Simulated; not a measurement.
Geometry relaxation of MoTe₂ (part 1 of 2)

System: MoTe₂ (P2₁/m, 12 atoms in the cell).
Method: DFT PBEsol, scalar-relativistic, plane waves, PAW, no spin polarisation.

The structure derives from an entry of the Crystallography Open Database.

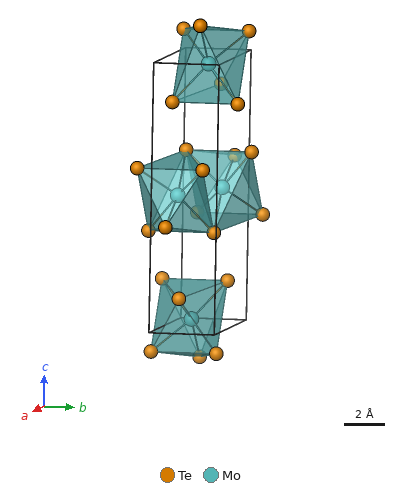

**Figure 1.** The starting structure (polyhedral view of the cell of the calculation, seen slightly off an axis; polyhedra are completed across the faces of the cell). An atom can appear more than once, as a periodic image.

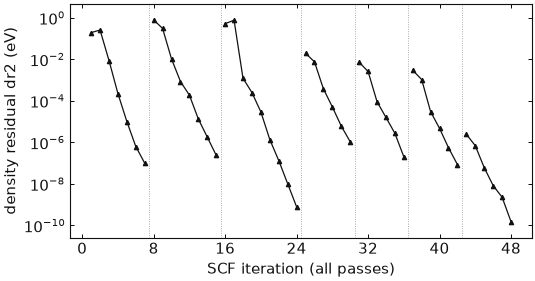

**Figure 2.** Convergence of the self-consistent field: density residual dr2 against the SCF iteration. The dotted lines part the SCF passes of the relaxation: geometry steps, rejected trials and re-solves on a re-selected basis. The 7 passes take 6 to 9 iterations each, 48 in all.

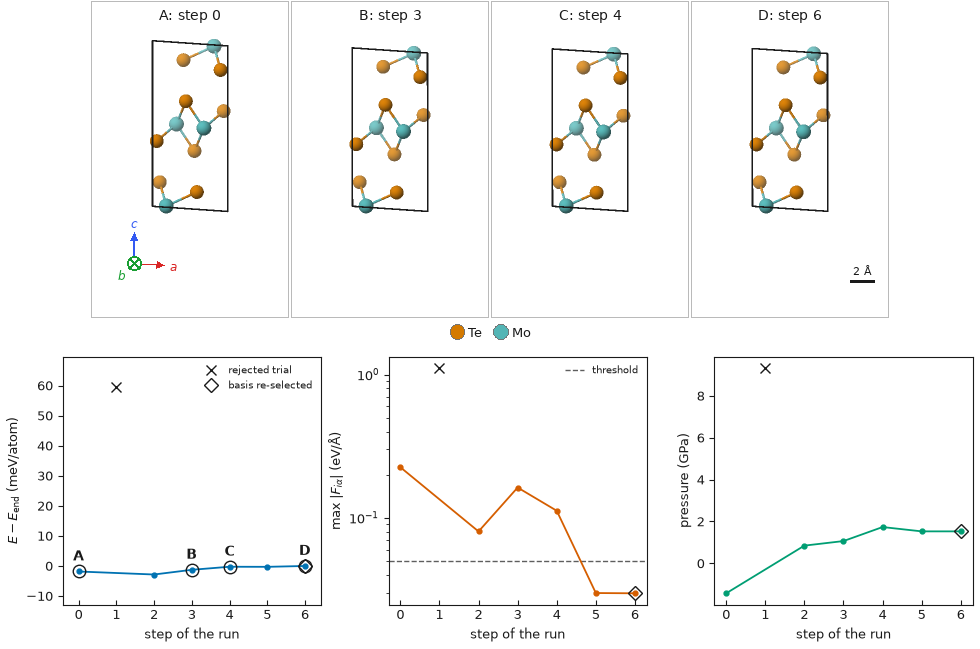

**Figure 3.** Frames of the relaxation (ball-and-stick view of the cell of the calculation, along the b axis) above the curves, on which the letters mark them (the first geometry is step 0 here and step 1 in the log).

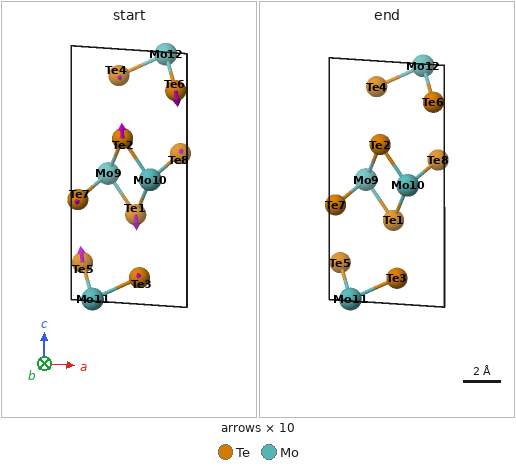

**Figure 4.** Before (left) and after (right) the relaxation, at one scale (ball-and-stick view of the cell of the calculation, along the b axis). The pink arrows give the displacements (without the part carried along by the change of the cell), magnified 10 times. Over 5 geometry steps the energy rises by 1.6 meV per atom. With the target pressure of 1.5 GPa, the enthalpy E + pV changes by −12.3 meV per atom. The largest force component goes from 0.23 to 0.03 eV/Å. The pressure goes from −1.43 to 1.53 GPa. The line search rejected the trial step at point 1 (counted from 0) and went back. The largest moves relative to the cell, 0.092 Å, are those of Te5 and Te6. Largest moves by element: Te 0.092 Å, Mo 0.007 Å. Cell: a 6.330 → 6.307 Å (−0.4 %), b 3.469 → 3.441 Å (−0.8 %), c 13.860 → 13.205 Å (−4.7 %). Volume −5.8 %. Among the contacts that change: Te3–Mo12 2.793 → 2.762 Å, Te3–Mo11 2.816 → 2.785 Å, Te7–Mo10 2.810 → 2.782 Å, Te1–Mo9 2.710 → 2.688 Å. The space group stays P2_1/m (No. 11). A last SCF at the same geometry on a re-selected plane-wave basis shifts the energy by +0.3 meV per atom. (Atoms are counted from 1 in the order of the input.)

The input that produced these results follows, with the program's output.

### Input
```yaml
crystal:
  lattice:
    - [6.33, 0.0, 0.0]
    - [0.0, 3.469, 0.0]
    - [-0.9467947088, 0.0, 13.8276237937]
  atoms:
    - { symbol: Te, position: [0.5568, 0.75, 0.3516] }
    - { symbol: Te, position: [0.4432, 0.25, 0.6484] }
    - { symbol: Te, position: [0.5888, 0.25, 0.1045] }
    - { symbol: Te, position: [0.4112, 0.75, 0.8955] }
    - { symbol: Te, position: [0.097, 0.75, 0.1486] }
    - { symbol: Te, position: [0.903, 0.25, 0.8514] }
    - { symbol: Te, position: [0.0563, 0.25, 0.3955] }
    - { symbol: Te, position: [0.9437, 0.75, 0.6045] }
    - { symbol: Mo, position: [0.3181, 0.75, 0.5066] }
    - { symbol: Mo, position: [0.6819, 0.25, 0.4934] }
    - { symbol: Mo, position: [0.1833, 0.25, 0.0074] }
    - { symbol: Mo, position: [0.8167, 0.75, 0.9926] }
basis:
  ecutwfc: 420
kpoints:
  mp_grid: { grid: [4, 6, 2] }
hamiltonian:
  xc: pbesol
scf:
  occupations: { method: gaussian, width: 0.1 }
output:
  forces: true
  stress: true
  eigenvalues: true
relax:
  adjacent_minimum: "off"
  f_tol: 0.05
  max_steps: 60
  cell: { stress_tol: 0.3, p_target: 1.5 }
```

Run as:
```bash
dft run input.yaml --threads 8 --pin off --max-ram 22528MiB --backend cpu --events-out ev --progress --plain --runs-dir out
```

### The program's output
```
Engine: dft, x86_64-unknown-linux-gnu
Pseudopotentials: kind: paw
Pseudopotential: Te, paw, valence charge 16, recommended cutoff 420 eV (normal), Te.paw
Pseudopotential: Mo, paw, valence charge 14, recommended cutoff 420 eV (normal), Mo.paw
Functional definition: PBEsol
  exchange = pbesol_x
  correlation = pbesol_c
Crystal: 12 atoms, lattice volume = 303.638 Å³
Basis set: ecut = 420 eV, 5919 PW (Γ), exchange–correlation on 90×48×192 points (8 copies of the dense FFT grid, shifted against one another)
Bands: 111, of which v1, the nominal top of the filled ones, is band 92 counted from 1 (91 counted from 0)
Symmetry: 4 space group operations
Space group: P21/m (ITA 11), of the structure as read, at distance tolerance 6.7e-5 Å
k-points: 24 of 48
Non-local potential: Te, projectors of the file, l = 0: 2, l = 1: 2, l = 2: 2, l = 3: 2
Non-local potential: Mo, projectors of the file, l = 0: 3, l = 1: 2, l = 2: 2, l = 3: 1
PAW form: soft (Blöchl's): semilocal exchange-correlation on the pseudo side does not see the compensation charge
PAW frozen core: Te, regenerated for the run's functional, and the local potential with it (the file was generated under x = pbe(κ = 0.804, μ = 0.2195149727645171), c = pbe(β = 0.06672455060314922))
PAW frozen core: Mo, regenerated for the run's functional, and the local potential with it (the file was generated under x = pbe(κ = 0.804, μ = 0.2195149727645171), c = pbe(β = 0.06672455060314922))
PAW one-centre angular grid: Te, 590 points (default); XC on 64 Gauss nodes
PAW one-centre angular grid: Mo, 590 points (default); XC on 64 Gauss nodes
Initial density: superposition of atomic densities (neutral atoms: chi_scale 0, normalization atom), corrected by the library's trained network
Initial wavefunctions: pseudopotential atomic-orbital guess
Functional: x = pbesol(κ = 0.804, μ = 0.12345679012345678), c = pbesol(β = 0.046)
SCF iter   1: F=—  HF=-74805.211908 eV  |F-HF|=—  |Δ(HF+E_count)|=         —  Δρ=6.25e-3  dr2=1.87e-1  ethr=1.77e-3  ⟨swp⟩=6.5  Hψ=9916  notcnv=0  defer=5
preconditioner: auto → LDOS  [metal: Δε(μ)=0.010 eV  Ē_g=7.251 eV  σ=0.100 eV  W_gap=0.06  n_scr=82 (ndim 8)  ℏωp=18.1 eV  f_vac=0.028  D(μ)=4.52/eV (n_scr^D=18)  β→1.0]
SCF iter   2: F=—  HF=-74805.228096 eV  |F-HF|=—  |Δ(HF+E_count)|=   1.62e-2  Δρ=5.29e-3  dr2=2.51e-1  ethr=1.02e-4  ⟨swp⟩=2.3  Hψ=4640  notcnv=0  defer=272
SCF iter   3: F=—  HF=-74805.200310 eV  |F-HF|=—  |Δ(HF+E_count)|=   2.78e-2  Δρ=9.18e-4  dr2=8.51e-3  ethr=1.02e-4  ⟨swp⟩=2.0  Hψ=3168  notcnv=0  defer=272
SCF iter   4: F=—  HF=-74805.199300 eV  |F-HF|=—  |Δ(HF+E_count)|=   1.01e-3  Δρ=2.09e-4  dr2=2.18e-4  ethr=4.63e-6  ⟨swp⟩=2.0  Hψ=3122  notcnv=0  defer=272
SCF iter   5: F=—  HF=-74805.199225 eV  |F-HF|=—  |Δ(HF+E_count)|=   7.57e-5  Δρ=4.34e-5  dr2=9.80e-6  ethr=1.18e-7  ⟨swp⟩=2.0  Hψ=4500  notcnv=0  defer=272
SCF iter   6: F=—  HF=-74805.199295 eV  |F-HF|=—  |Δ(HF+E_count)|=   7.06e-5  Δρ=1.11e-5  dr2=6.15e-7  ethr=5.33e-9  ⟨swp⟩=2.0  Hψ=4762  notcnv=0  defer=27
SCF iter   7: F=-74805.199295 eV  HF=-74805.199295 eV  |F-HF|=6.63e-8  |Δ(HF+E_count)|=   6.32e-8  Δρ=4.42e-6  dr2=9.65e-8  ethr=5.43e-11  ⟨swp⟩=11.1  Hψ=12412  notcnv=0
SCF 1 converged in 7 iterations: F = -74805.199295 eV  dr2 = 9.65e-8
  greatest PAW one-centre occupation: 0.999 electrons in one spin orbital (limit 2), on the Mo atom at site 11 (counted from 0), in its partial waves of l = 0
relax step   1: F+E_penalty+E_count = -74805.19929526 eV  Δ(F+E_penalty+E_count) = +0.000e0 eV  max|allowed force component| = 2.254e-1 eV/Å  Δτ_max = 0.0000 Å  P = -1.429 GPa  Ω = 303.638 Å³  (7 SCF iters, dr2 threshold 1.00e-7 eV, accepted)
Crystal: 12 atoms, lattice volume = 267.231 Å³
Basis set: ecut = 420 eV, 5275 PW (Γ), exchange–correlation on 90×48×192 points (8 copies of the dense FFT grid, shifted against one another)
Initial density: handed on by an earlier stage of this run
Initial wavefunctions: those handed on with the density
iter 1 solved again at ethr=4.19e-4 eV; its pass at ethr=3.10e-3 eV (dr2=7.72e-1 eV) is discarded
SCF iter   1: F=—  HF=-74804.562434 eV  |F-HF|=—  |Δ(HF+E_count)|=         —  Δρ=9.64e-3  dr2=7.74e-1  ethr=4.19e-4  ⟨swp⟩=1.6  Hψ=13424  notcnv=0
preconditioner: auto → Kerker (q_TF=auto, 2.564 Å⁻¹)  [metal: Δε(μ)=0.019 eV  Ē_g=7.710 eV  σ=0.100 eV  W_gap=0.10  n_scr=80 (ndim 8)  ℏωp=19.3 eV  f_vac=0.000  D(μ)=5.06/eV (n_scr^D=20)]
SCF iter   2: F=—  HF=-74804.500554 eV  |F-HF|=—  |Δ(HF+E_count)|=   6.19e-2  Δρ=5.46e-3  dr2=2.97e-1  ethr=4.19e-4  ⟨swp⟩=1.0  Hψ=2664  notcnv=0
SCF iter   3: F=—  HF=-74804.461893 eV  |F-HF|=—  |Δ(HF+E_count)|=   3.87e-2  Δρ=1.01e-3  dr2=1.01e-2  ethr=1.61e-4  ⟨swp⟩=1.6  Hψ=2800  notcnv=0
SCF iter   4: F=—  HF=-74804.461365 eV  |F-HF|=—  |Δ(HF+E_count)|=   5.28e-4  Δρ=3.98e-4  dr2=8.28e-4  ethr=5.49e-6  ⟨swp⟩=2.0  Hψ=3337  notcnv=0
SCF iter   5: F=—  HF=-74804.461368 eV  |F-HF|=—  |Δ(HF+E_count)|=   3.02e-6  Δρ=1.44e-4  dr2=1.83e-4  ethr=4.50e-7  ⟨swp⟩=2.8  Hψ=4743  notcnv=0
SCF iter   6: F=—  HF=-74804.461355 eV  |F-HF|=—  |Δ(HF+E_count)|=   1.24e-5  Δρ=3.77e-5  dr2=1.30e-5  ethr=9.95e-8  ⟨swp⟩=2.0  Hψ=3329  notcnv=0
SCF iter   7: F=—  HF=-74804.461354 eV  |F-HF|=—  |Δ(HF+E_count)|=   9.44e-7  Δρ=1.29e-5  dr2=1.76e-6  ethr=7.09e-9  ⟨swp⟩=2.0  Hψ=3332  notcnv=0
SCF iter   8: F=-74804.461354 eV  HF=-74804.461354 eV  |F-HF|=2.11e-7  |Δ(HF+E_count)|=   2.25e-7  Δρ=4.02e-6  dr2=2.32e-7  ethr=6.52e-10  ⟨swp⟩=6.6  Hψ=10299  notcnv=0
SCF 2 converged in 8 iterations: F = -74804.461354 eV  dr2 = 2.32e-7
  greatest PAW one-centre occupation: 0.999 electrons in one spin orbital (limit 2), on the Mo atom at site 9 (counted from 0), in its partial waves of l = 0
relax step   2: F+E_penalty+E_count = -74804.46135400 eV  Δ(F+E_penalty+E_count) = +7.379e-1 eV  max|allowed force component| = 1.114e0 eV/Å  Δτ_max = 0.1199 Å  P = +9.340 GPa  Ω = 267.231 Å³  energy of the carried Pulay correction = +7.232e-3 eV  (8 SCF iters, dr2 threshold 1.20e-6 eV, rejected (line search))
Crystal: 12 atoms, lattice volume = 292.309 Å³
Basis set: ecut = 420 eV, 5715 PW (Γ), exchange–correlation on 90×48×192 points (8 copies of the dense FFT grid, shifted against one another)
iter 1 solved again at ethr=2.73e-4 eV; its pass at ethr=3.10e-3 eV (dr2=5.02e-1 eV) is discarded
SCF iter   1: F=—  HF=-74805.273780 eV  |F-HF|=—  |Δ(HF+E_count)|=         —  Δρ=7.20e-3  dr2=5.07e-1  ethr=2.73e-4  ⟨swp⟩=1.7  Hψ=11693  notcnv=0
preconditioner: auto → LDOS  [metal: Δε(μ)=0.013 eV  Ē_g=7.376 eV  σ=0.100 eV  W_gap=0.07  n_scr=82 (ndim 8)  ℏωp=18.4 eV  f_vac=0.021  D(μ)=4.58/eV (n_scr^D=18)  β→1.0]
SCF iter   2: F=—  HF=-74805.303814 eV  |F-HF|=—  |Δ(HF+E_count)|=   3.00e-2  Δρ=7.57e-3  dr2=7.43e-1  ethr=2.73e-4  ⟨swp⟩=3.0  Hψ=5531  notcnv=0
SCF iter   3: F=—  HF=-74805.211170 eV  |F-HF|=—  |Δ(HF+E_count)|=   9.26e-2  Δρ=8.20e-4  dr2=1.19e-3  ethr=2.73e-4  ⟨swp⟩=2.8  Hψ=4085  notcnv=0  defer=102
SCF iter   4: F=—  HF=-74805.211289 eV  |F-HF|=—  |Δ(HF+E_count)|=   1.19e-4  Δρ=2.34e-4  dr2=2.44e-4  ethr=6.46e-7  ⟨swp⟩=2.2  Hψ=4738  notcnv=0  defer=102
SCF iter   5: F=—  HF=-74805.211235 eV  |F-HF|=—  |Δ(HF+E_count)|=   5.37e-5  Δρ=7.19e-5  dr2=2.84e-5  ethr=1.33e-7  ⟨swp⟩=2.0  Hψ=4433  notcnv=0  defer=102
SCF iter   6: F=—  HF=-74805.211221 eV  |F-HF|=—  |Δ(HF+E_count)|=   1.42e-5  Δρ=1.97e-5  dr2=1.33e-6  ethr=1.54e-8  ⟨swp⟩=2.0  Hψ=4434  notcnv=0  defer=102
SCF iter   7: F=—  HF=-74805.211321 eV  |F-HF|=—  |Δ(HF+E_count)|=   9.95e-5  Δρ=5.08e-6  dr2=1.30e-7  ethr=7.20e-10  ⟨swp⟩=2.0  Hψ=3207  notcnv=0  defer=102
SCF iter   8: F=—  HF=-74805.211321 eV  |F-HF|=—  |Δ(HF+E_count)|=  4.80e-10  Δρ=1.51e-6  dr2=9.94e-9  ethr=7.06e-11  ⟨swp⟩=2.0  Hψ=4114  notcnv=0  defer=102
SCF iter   9: F=-74805.211321 eV  HF=-74805.211321 eV  |F-HF|=4.51e-10  |Δ(HF+E_count)|=  1.16e-10  Δρ=4.19e-7  dr2=7.64e-10  ethr=2.35e-12  ⟨swp⟩=9.8  Hψ=11574  notcnv=0
SCF 3 converged in 9 iterations: F = -74805.211321 eV  dr2 = 7.64e-10
relax step   3: F+E_penalty+E_count = -74805.21132059 eV  Δ(F+E_penalty+E_count) = -1.203e-2 eV  max|allowed force component| = 8.029e-2 eV/Å  Δτ_max = 0.0447 Å  P = +0.848 GPa  Ω = 292.309 Å³  energy of the carried Pulay correction = +2.156e-3 eV  (9 SCF iters, accepted)
Crystal: 12 atoms, lattice volume = 287.848 Å³
Basis set: ecut = 420 eV, 5625 PW (Γ), exchange–correlation on 90×48×192 points (8 copies of the dense FFT grid, shifted against one another)
iter 1 solved again at ethr=1.07e-5 eV; its pass at ethr=3.10e-3 eV (dr2=1.96e-2 eV) is discarded
SCF iter   1: F=—  HF=-74805.197368 eV  |F-HF|=—  |Δ(HF+E_count)|=         —  Δρ=2.49e-3  dr2=1.90e-2  ethr=1.07e-5  ⟨swp⟩=1.9  Hψ=13547  notcnv=0
preconditioner: auto → Kerker (q_TF=auto, 2.532 Å⁻¹)  [metal: Δε(μ)=0.007 eV  Ē_g=7.392 eV  σ=0.100 eV  W_gap=0.04  n_scr=82 (ndim 8)  ℏωp=18.6 eV  f_vac=0.008  D(μ)=5.09/eV (n_scr^D=18)]
SCF iter   2: F=—  HF=-74805.194134 eV  |F-HF|=—  |Δ(HF+E_count)|=   3.23e-3  Δρ=1.45e-3  dr2=7.35e-3  ethr=1.03e-5  ⟨swp⟩=1.0  Hψ=2664  notcnv=0
SCF iter   3: F=—  HF=-74805.192504 eV  |F-HF|=—  |Δ(HF+E_count)|=   1.63e-3  Δρ=2.35e-4  dr2=3.69e-4  ethr=3.99e-6  ⟨swp⟩=2.7  Hψ=4414  notcnv=0
SCF iter   4: F=—  HF=-74805.192547 eV  |F-HF|=—  |Δ(HF+E_count)|=   4.33e-5  Δρ=7.37e-5  dr2=4.97e-5  ethr=2.00e-7  ⟨swp⟩=2.0  Hψ=3034  notcnv=0
SCF iter   5: F=—  HF=-74805.192545 eV  |F-HF|=—  |Δ(HF+E_count)|=   1.97e-6  Δρ=2.31e-5  dr2=5.90e-6  ethr=2.70e-8  ⟨swp⟩=2.0  Hψ=3324  notcnv=0
SCF iter   6: F=-74805.192544 eV  HF=-74805.192545 eV  |F-HF|=7.82e-7  |Δ(HF+E_count)|=   7.38e-8  Δρ=7.70e-6  dr2=1.04e-6  ethr=6.52e-10  ⟨swp⟩=7.0  Hψ=10794  notcnv=0
SCF 4 converged in 6 iterations: F = -74805.192544 eV  dr2 = 1.04e-6
relax step   4: F+E_penalty+E_count = -74805.19254448 eV  Δ(F+E_penalty+E_count) = +1.878e-2 eV  max|allowed force component| = 1.626e-1 eV/Å  Δτ_max = 0.0462 Å  P = +1.066 GPa  Ω = 287.848 Å³  energy of the carried Pulay correction = +3.027e-3 eV  (6 SCF iters, dr2 threshold 1.20e-6 eV, accepted)
Crystal: 12 atoms, lattice volume = 286.270 Å³
Basis set: ecut = 420 eV, 5591 PW (Γ), exchange–correlation on 90×48×192 points (8 copies of the dense FFT grid, shifted against one another)
iter 1 solved again at ethr=3.50e-6 eV; its pass at ethr=3.10e-3 eV (dr2=6.45e-3 eV) is discarded
SCF iter   1: F=—  HF=-74805.181203 eV  |F-HF|=—  |Δ(HF+E_count)|=         —  Δρ=1.29e-3  dr2=7.05e-3  ethr=3.50e-6  ⟨swp⟩=2.0  Hψ=12747  notcnv=0
preconditioner: auto → Kerker (q_TF=auto, 2.535 Å⁻¹)  [metal: Δε(μ)=0.014 eV  Ē_g=7.430 eV  σ=0.100 eV  W_gap=0.08  n_scr=82 (ndim 8)  ℏωp=18.6 eV  f_vac=0.009  D(μ)=4.89/eV (n_scr^D=18)]
SCF iter   2: F=—  HF=-74805.180580 eV  |F-HF|=—  |Δ(HF+E_count)|=   6.23e-4  Δρ=7.29e-4  dr2=2.52e-3  ethr=3.50e-6  ⟨swp⟩=1.0  Hψ=2664  notcnv=0
SCF iter   3: F=—  HF=-74805.180250 eV  |F-HF|=—  |Δ(HF+E_count)|=   3.30e-4  Δρ=9.65e-5  dr2=8.91e-5  ethr=1.37e-6  ⟨swp⟩=2.0  Hψ=2903  notcnv=0
SCF iter   4: F=—  HF=-74805.180342 eV  |F-HF|=—  |Δ(HF+E_count)|=   9.25e-5  Δρ=3.69e-5  dr2=1.55e-5  ethr=4.84e-8  ⟨swp⟩=2.0  Hψ=3323  notcnv=0
SCF iter   5: F=—  HF=-74805.180341 eV  |F-HF|=—  |Δ(HF+E_count)|=   8.81e-7  Δρ=1.43e-5  dr2=2.66e-6  ethr=8.43e-9  ⟨swp⟩=2.5  Hψ=3491  notcnv=0
SCF iter   6: F=-74805.180341 eV  HF=-74805.180341 eV  |F-HF|=1.18e-7  |Δ(HF+E_count)|=   1.88e-7  Δρ=4.65e-6  dr2=1.97e-7  ethr=6.52e-10  ⟨swp⟩=6.4  Hψ=10207  notcnv=0
SCF 5 converged in 6 iterations: F = -74805.180341 eV  dr2 = 1.97e-7
relax step   5: F+E_penalty+E_count = -74805.18034114 eV  Δ(F+E_penalty+E_count) = +1.220e-2 eV  max|allowed force component| = 1.120e-1 eV/Å  Δτ_max = 0.0158 Å  P = +1.735 GPa  Ω = 286.270 Å³  energy of the carried Pulay correction = +3.338e-3 eV  (6 SCF iters, dr2 threshold 1.20e-6 eV, accepted)
Crystal: 12 atoms, lattice volume = 285.927 Å³
Basis set: ecut = 420 eV, 5577 PW (Γ), exchange–correlation on 90×48×192 points (8 copies of the dense FFT grid, shifted against one another)
iter 1 solved again at ethr=1.83e-6 eV; its pass at ethr=3.10e-3 eV (dr2=3.36e-3 eV) is discarded
SCF iter   1: F=—  HF=-74805.181055 eV  |F-HF|=—  |Δ(HF+E_count)|=         —  Δρ=7.96e-4  dr2=2.88e-3  ethr=1.83e-6  ⟨swp⟩=2.6  Hψ=11360  notcnv=0
preconditioner: auto → Kerker (q_TF=auto, 2.535 Å⁻¹)  [metal: Δε(μ)=0.045 eV  Ē_g=7.422 eV  σ=0.100 eV  W_gap=0.24  n_scr=82 (ndim 8)  ℏωp=18.6 eV  f_vac=0.008  D(μ)=4.80/eV (n_scr^D=18)]
SCF iter   2: F=—  HF=-74805.180746 eV  |F-HF|=—  |Δ(HF+E_count)|=   3.09e-4  Δρ=4.66e-4  dr2=1.03e-3  ethr=1.56e-6  ⟨swp⟩=1.0  Hψ=2664  notcnv=0
SCF iter   3: F=—  HF=-74805.180574 eV  |F-HF|=—  |Δ(HF+E_count)|=   1.72e-4  Δρ=5.70e-5  dr2=2.90e-5  ethr=5.62e-7  ⟨swp⟩=2.0  Hψ=2958  notcnv=0
SCF iter   4: F=—  HF=-74805.180659 eV  |F-HF|=—  |Δ(HF+E_count)|=   8.45e-5  Δρ=1.91e-5  dr2=4.59e-6  ethr=1.58e-8  ⟨swp⟩=2.0  Hψ=3335  notcnv=0
iter 5 did not close the SCF: its close was put off for the readings that it lacked (scf_convergence_deferred on its scf_iter line)
SCF iter   5: F=-74805.180657 eV  HF=-74805.180658 eV  |F-HF|=4.77e-7  |Δ(HF+E_count)|=   7.11e-7  Δρ=7.48e-6  dr2=5.37e-7  ethr=2.49e-9  ⟨swp⟩=2.1  Hψ=3437  notcnv=0
SCF iter   6: F=-74805.180658 eV  HF=-74805.180658 eV  |F-HF|=6.85e-8  |Δ(HF+E_count)|=   8.48e-8  Δρ=2.48e-6  dr2=8.33e-8  ethr=2.92e-10  ⟨swp⟩=3.9  Hψ=11418  notcnv=0
SCF 6 converged in 6 iterations: F = -74805.180658 eV  dr2 = 8.33e-8
relax step   6: F+E_penalty+E_count = -74805.18065775 eV  Δ(F+E_penalty+E_count) = -3.166e-4 eV  max|allowed force component| = 2.985e-2 eV/Å  Δτ_max = 0.0170 Å  P = +1.529 GPa  Ω = 285.927 Å³  energy of the carried Pulay correction = +3.406e-3 eV  (6 SCF iters, dr2 threshold 7.84e-7 eV, accepted)
Basis set: ecut = 420 eV, 5577 PW (Γ), exchange–correlation on 90×48×180 points (8 copies of the dense FFT grid, shifted against one another)
Initial wavefunctions: pseudopotential atomic-orbital guess (no wavefunctions were taken with the density)
iter 1 solved again at ethr=2.62e-7 eV; its pass at ethr=3.10e-3 eV (dr2=4.81e-4 eV) is discarded
```

The PBEsol cell relaxation behind this (12 atoms in its input) took 97 s of wall time on 8 threads of Intel Xeon at 2.5 GHz (Skylake/Cascade Lake), with a peak memory of 1.9 GiB. The host was shared with other jobs. The program was a development build.
